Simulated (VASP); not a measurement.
## Dielectric function of NaH

Aim: the dielectric function of NaH for independent particles, and its static limit with local fields. The cell is of the rock-salt type, one of the forms listed for this formula. The start is a cell from a database of measured crystal structures.

Calculated with VASP 6.6.1; PBE; plane waves and PAW (Na_pv, H), in the first sound run; inputs show where later runs differ.

**1. The starting structure**

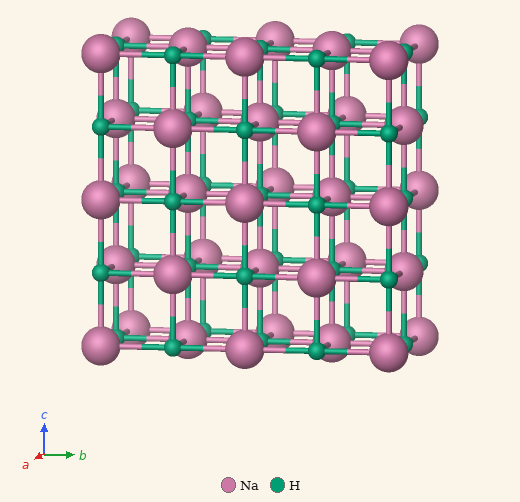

The starting structure, seen slightly off an axis (sodium pink, hydrogen teal). 1×2×2 cells are drawn. This picture shows the conventional cell, with its axes. Some periodic images of atoms are drawn too.

Structure file:

```xyz
2
Lattice="0.0000 2.4400 2.4400 2.4400 0.0000 2.4400 2.4400 2.4400 0.0000" Properties=species:S:1:pos:R:3 pbc="T T T"
Na    0.0000    0.0000    0.0000
H     2.4400    2.4400    2.4400
```

**2. Ground state**

The ground state comes first.

INCAR

```
SYSTEM = NaH
PREC = Accurate
ENCUT = 400
EDIFF = 1E-07
NELM = 100
ISMEAR = 0
SIGMA = 0.05
LREAL = .FALSE.
ALGO = Normal
GGA = PE
NBANDS = 10
LORBIT = 11
LWAVE = .FALSE.
LCHARG = .FALSE.
KPAR = 4
```

POSCAR

```
NaH
1.0
    0.0000000000      2.4400000000      2.4400000000
    2.4400000000      0.0000000000      2.4400000000
    2.4400000000      2.4400000000      0.0000000000
Na H
1 1
Direct
    0.0000000000      0.0000000000      0.0000000000
    0.5000000000      0.5000000000      0.5000000000
```

KPOINTS

```
Automatic mesh
0
Gamma
8 8 8
0 0 0
```

Potentials, in the order of the species: Na_pv and H (PBE family, release 64).

Command:

```
$ mpirun -np 4 vasp_std
```

Output:

```text
[banner, memory and clock lines left out]
running    4 mpi-ranks, on    1 nodes
 distrk:  each k-point on    1 cores,    4 groups
 distr:  one band on    1 cores,    1 groups

 POSCAR found type information on POSCAR NaH
 POSCAR found :  2 types and       2 ions
 LDA part: xc-table for (Slater+PW92), standard interpolation
 POSCAR, INCAR and KPOINTS ok, starting setup
 FFT: planning ... GRIDC
 FFT: planning ... GRID_SOFT
 FFT: planning ... GRID
 WAVECAR not read
 entering main loop
       N       E                     dE             d eps       ncg     rms          rms(c)
DAV:   1     0.257350135256E+02    0.25735E+02   -0.41495E+03   592   0.669E+02
DAV:   2    -0.470452412914E+01   -0.30440E+02   -0.30215E+02   596   0.160E+02
DAV:   3    -0.549999713147E+01   -0.79547E+00   -0.79459E+00   706   0.281E+01
DAV:   4    -0.550501695500E+01   -0.50198E-02   -0.50194E-02   678   0.212E+00
DAV:   5    -0.550506884827E+01   -0.51893E-04   -0.51892E-04   642   0.228E-01    0.315E+00
DAV:   6    -0.516887076787E+01    0.33620E+00   -0.34000E-01   672   0.297E+00    0.145E+00
DAV:   7    -0.507909168503E+01    0.89779E-01   -0.32649E-01   628   0.227E+00    0.353E-01
DAV:   8    -0.508391864408E+01   -0.48270E-02   -0.10423E-02   624   0.103E+00    0.657E-02
DAV:   9    -0.508388927960E+01    0.29364E-04   -0.11450E-03   684   0.376E-01    0.219E-02
DAV:  10    -0.508387639014E+01    0.12889E-04   -0.57706E-05   660   0.516E-02    0.433E-03
DAV:  11    -0.508387949584E+01   -0.31057E-05   -0.67201E-06   646   0.119E-02    0.347E-03
DAV:  12    -0.508387951962E+01   -0.23787E-07   -0.34519E-07   650   0.338E-03
   1 F= -.50838795E+01 E0= -.50838795E+01  d E =-.624535E-11
```

Elapsed: 4.8 s, on 4 MPI ranks of AMD EPYC 7R43, shared host; peak memory 0.35 GiB.

The logs omit lines about the potential files and the build; timing stands in the text.

From OUTCAR (step 2):

```text
ion  position               nearest neighbor table
   1  0.000  0.000  0.000-
   2  0.500  0.500  0.500-

  LATTYP: Found a face centered cubic cell.
 ALAT       =     4.8800000000

 Subroutine GETGRP returns: Found 48 space group operations
 (whereof 48 operations were pure point group operations)

The static configuration has the point symmetry O_h .

 Found     29 irreducible k-points:

   k-points           NKPTS =     29   k-points in BZ     NKDIM =     29   number of bands    NBANDS=     10

   dimension x,y,z NGX =    24 NGY =   24 NGZ =   24
   dimension x,y,z NGXF=    48 NGYF=   48 NGZF=   48

   ENCUT  =  400.0 eV  29.40 Ry    5.42 a.u.   5.63  5.63  5.63*2*pi/ulx,y,z

   NELECT =       8.0000    total number of electrons

 k-points in reciprocal lattice and weights: Automatic mesh
   0.00000000  0.00000000  0.00000000       0.002
   0.12500000  0.00000000  0.00000000       0.016
   0.25000000  0.00000000  0.00000000       0.016
   0.37500000  0.00000000  0.00000000       0.016
   0.50000000  0.00000000  0.00000000       0.008
   0.12500000  0.12500000  0.00000000       0.012
   0.25000000  0.12500000  0.00000000       0.047
   0.37500000  0.12500000  0.00000000       0.047
   0.50000000  0.12500000  0.00000000       0.047
[...]
-0.37500000  0.50000000  0.12500000       0.023
  -0.25000000  0.50000000  0.25000000       0.012

 average (electrostatic) potential at core
       1 -49.1937       2 -34.2994

 E-fermi :  -0.9919

 k-point     1 :       0.0000    0.0000    0.0000
  band No.  band energies     occupation
      1     -23.3561      2.00000
      2     -23.3561      2.00000
      3     -23.3561      2.00000
      4      -4.7413      2.00000
      5       8.9602      0.00000
      6      14.1771      0.00000
      7      14.1771      0.00000
      8      14.1771      0.00000
      9      14.9687      0.00000
    ...

 k-point     2 :       0.1250    0.0000    0.0000
  band No.  band energies     occupation
      1     -23.3686      2.00000
      2     -23.3576      2.00000
      3     -23.3576      2.00000
      4      -4.4795      2.00000
      5       8.1168      0.00000
      6      11.5863      0.00000
      7      13.3590      0.00000
      8      13.3590      0.00000
      9      15.9807      0.00000
    ...

 k-point     3 :       0.2500    0.0000    0.0000
  band No.  band energies     occupation
      1     -23.3985      2.00000
      2     -23.3612      2.00000
      3     -23.3612      2.00000
      4      -3.7347      2.00000
      5       5.8833      0.00000
      6      10.1198      0.00000
      7      12.5899      0.00000
      8      12.5900      0.00000
      9      15.9431      0.00000
    ...

  Total       -0.2018654     -0.2018654     -0.2018654      0.0000000     -0.0000000      0.0000000
  in kB      -11.1319963    -11.1319963    -11.1319963      0.0000000     -0.0000000      0.0000000
  external PRESSURE =     -11.1319963 kB  Pullay stress =       0.0000000 kB

  energy-cutoff  :      400.00
  volume of cell :       29.05
      direct lattice vectors                 reciprocal lattice vectors
     0.000000000  2.440000000  2.440000000    -0.204918033  0.204918033  0.204918033
     2.440000000  0.000000000  2.440000000     0.204918033 -0.204918033  0.204918033
     2.440000000  2.440000000  0.000000000     0.204918033  0.204918033 -0.204918033

 POSITION                                       TOTAL-FORCE (eV/Angst)
 -----------------------------------------------------------------------------------
      0.00000      0.00000      0.00000         0.000000      0.000000      0.000000
      2.44000      2.44000      2.44000        -0.000000     -0.000000     -0.000000
 -----------------------------------------------------------------------------------
    total drift:                                0.000000     -0.000000     -0.000000

  FREE ENERGIE OF THE ION-ELECTRON SYSTEM (eV)
  ---------------------------------------------------
  free  energy   TOTEN  =        -5.0838795196 eV

  energy  without entropy=       -5.0838795196  energy(sigma->0) =       -5.08387952

 total charge
# of ion       s       p       d       tot
------------------------------------------
    1        0.058   5.985   0.000   6.043
    2        0.513   0.000   0.000   0.513
--------------------------------------------------
tot          0.571   5.985   0.000   6.557

[... 3 further parts left out ...]
```

The gap is read on the k-mesh alone, so it is an upper bound where the band edges lie off the mesh.

This step gave:

```
free energy (TOTEN)            : -5.084 eV
Fermi energy                   : -0.9919 eV
pressure                       : -1.113 GPa
gap on the k-mesh              : 3.707 eV
least direct gap on the k-mesh : 4.550 eV
```

The cell has a gap of 3.71 eV on this mesh.

**3. Spectrum**

LOPTICS sums the direct transitions; the mesh is finer and NBANDS larger than for the ground state.

Changes to INCAR since step 2:

```diff
@@ -10,4 +10,3 @@
 GGA = PE
-NBANDS = 10
-LORBIT = 11
+NBANDS = 20
 LWAVE = .FALSE.
@@ -15 +14,4 @@
 KPAR = 4
+LOPTICS = .TRUE.
+NEDOS = 2000
+CSHIFT = 0.2
```

POSCAR is that of step 2.

KPOINTS

```
Automatic mesh
0
Gamma
12 12 12
0 0 0
```

Command:

```
$ mpirun -np 4 vasp_std
```

Output:

```text
[... set-up lines as in an earlier step ...]
 entering main loop
       N       E                     dE             d eps       ncg     rms          rms(c)
DAV:   1     0.588863794903E+02    0.58886E+02   -0.30725E+03  3028   0.335E+02
DAV:   2    -0.295538809736E+01   -0.61842E+02   -0.59185E+02  3256   0.154E+02
DAV:   3    -0.549379833090E+01   -0.25384E+01   -0.25314E+01  3464   0.263E+01
DAV:   4    -0.550509728673E+01   -0.11299E-01   -0.11298E-01  3416   0.174E+00
DAV:   5    -0.550513153859E+01   -0.34252E-04   -0.34251E-04  3384   0.981E-02    0.315E+00
DAV:   6    -0.516880162213E+01    0.33633E+00   -0.29475E-01  3424   0.148E+00    0.146E+00
DAV:   7    -0.507909371151E+01    0.89708E-01   -0.28166E-01  3372   0.115E+00    0.358E-01
DAV:   8    -0.508404491539E+01   -0.49512E-02   -0.10022E-02  3304   0.533E-01    0.700E-02
DAV:   9    -0.508393370917E+01    0.11121E-03   -0.89352E-04  3512   0.199E-01    0.239E-02
DAV:  10    -0.508392548749E+01    0.82217E-05   -0.70842E-05  3416   0.276E-02    0.379E-03
DAV:  11    -0.508392784280E+01   -0.23553E-05   -0.32298E-06  3416   0.472E-03    0.248E-03
DAV:  12    -0.508392780591E+01    0.36883E-07   -0.12387E-07  3560   0.168E-03
   1 F= -.50839278E+01 E0= -.50839278E+01  d E =-.773831E-11
 optical routines
 imaginary and real dielectric function
 recalculating local potential from charge density
 direction            1
 direction            2
 direction            3
```

Run time: 16 s. Hardware: 4 MPI ranks; peak memory 0.49 GiB.

Parts of OUTCAR (step 3):

```text
The static configuration has the point symmetry O_h .

 Found     72 irreducible k-points:

   k-points           NKPTS =     72   k-points in BZ     NKDIM =     72   number of bands    NBANDS=     20

   NELECT =       8.0000    total number of electrons

 E-fermi :  -1.0005

 k-point     1 :       0.0000    0.0000    0.0000
  band No.  band energies     occupation
      1     -23.3561      2.00000
      2     -23.3561      2.00000
      3     -23.3561      2.00000
      4      -4.7413      2.00000
      5       8.9603      0.00000
      6      14.1771      0.00000
      7      14.1771      0.00000
      8      14.1771      0.00000
      9      14.9687      0.00000
    ...

 k-point     2 :       0.0833    0.0000    0.0000
  band No.  band energies     occupation
      1     -23.3619      2.00000
      2     -23.3568      2.00000
      3     -23.3568      2.00000
      4      -4.6242      2.00000
      5       8.5879      0.00000
      6      12.4239      0.00000
      7      13.6783      0.00000
      8      13.6783      0.00000
      9      15.5787      0.00000
    ...

  Total       -0.2017565     -0.2017565     -0.2017565      0.0000000     -0.0000000      0.0000000
  in kB      -11.1259875    -11.1259875    -11.1259875      0.0000000     -0.0000000      0.0000000
  external PRESSURE =     -11.1259875 kB  Pullay stress =       0.0000000 kB

 POSITION                                       TOTAL-FORCE (eV/Angst)
 -----------------------------------------------------------------------------------
      0.00000      0.00000      0.00000         0.000000      0.000000      0.000000
      2.44000      2.44000      2.44000        -0.000000      0.000000     -0.000000
 -----------------------------------------------------------------------------------
    total drift:                                0.000000     -0.000000     -0.000000

  FREE ENERGIE OF THE ION-ELECTRON SYSTEM (eV)
  ---------------------------------------------------
  free  energy   TOTEN  =        -5.0839278059 eV

  energy  without entropy=       -5.0839278059  energy(sigma->0) =       -5.08392781

 plasma frequency squared (from intraband transitions) (eV^2)
  --------------------------------------------------------------------------------------
       0.000      -0.000       0.000
      -0.000       0.000       0.000
       0.000       0.000       0.000

[... 7 parts as in an earlier step ...]

[... 5 further parts left out ...]
```

These are independent-particle spectra without excitons or local fields, and fine structure depends on the mesh and on CSHIFT.

This step gave:

```yaml
fermi_energy: -1.000 eV
```

Absorption under the direct gap is the tail of the CSHIFT broadening, and fine structure depends on the mesh. Imaginary dielectric function, xx against photon energy; read off at these points:

| photon energy (eV) | imaginary dielectric function, xx |
| --- | --- |
| 0.0 | 0 |
| 1.0 | 0.0274 |
| 2.0 | 0.0686 |
| 3.0 | 0.163 |
| 4.0 | 0.590 |
| 5.0 | 7.41 |
| 5.4 | 8.92 |
| 6.0 | 4.73 |
| 7.0 | 1.86 |
| 8.0 | 1.12 |
| 9.0 | 0.889 |
| 10.0 | 0.544 |
| 11.0 | 0.428 |
| 12.0 | 0.382 |
| 13.0 | 0.320 |
| 14.0 | 0.299 |
| 15.0 | 0.171 |
| 16.0 | 0.0852 |
| 17.0 | 0.0972 |
| 18.0 | 0.0645 |
| 19.0 | 0.0606 |
| 20.0 | 0.0740 |
| 21.0 | 0.115 |
| 22.0 | 0.0633 |
| 23.0 | 0.0478 |
| 24.0 | 0.0445 |

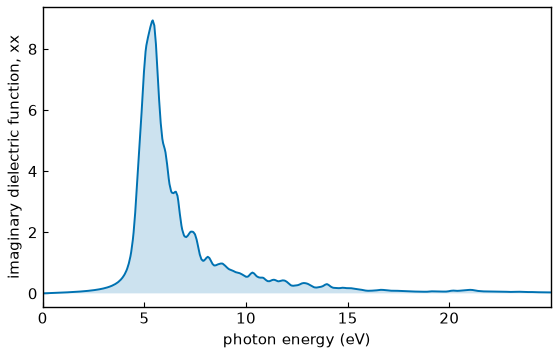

Imaginary dielectric function, xx against photon energy.

Table of real dielectric function, xx by photon energy:

| photon energy (eV) | real dielectric function, xx |
| --- | --- |
| 0 | 3.13 |
| 1 | 3.20 |
| 2 | 3.42 |
| 3 | 3.96 |
| 4 | 5.44 |
| 5 | 6.40 |
| 6 | -1.31 |
| 7 | -0.913 |
| 8 | -0.376 |
| 9 | -0.172 |
| 10 | 0.120 |
| 11 | 0.187 |
| 12 | 0.275 |
| 13 | 0.419 |
| 14 | 0.510 |
| 15 | 0.578 |
| 16 | 0.643 |
| 17 | 0.693 |
| 18 | 0.744 |
| 19 | 0.812 |
| 20 | 0.862 |
| 21 | 0.846 |
| 22 | 0.849 |
| 23 | 0.875 |
| 24 | 0.898 |

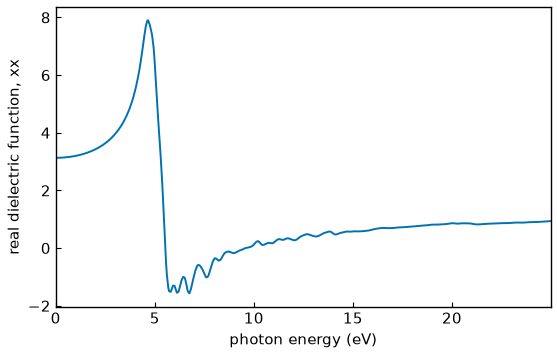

Real dielectric function, xx against photon energy.

[end of part 1 of 3]

[Lines on the potential files, build, host, timing and source positions are cut from VASP's logs without a mark.]

[Logs are printed without paths, hosts, clocks, repeated set-up lines and the standing remarks that a program may print on its own settings, such as how far it seeks lower states.]

[Hosts, paths, dates, database ids (printed as entryN), source tags and the programs' standing remarks are cut or masked in the printed files.]
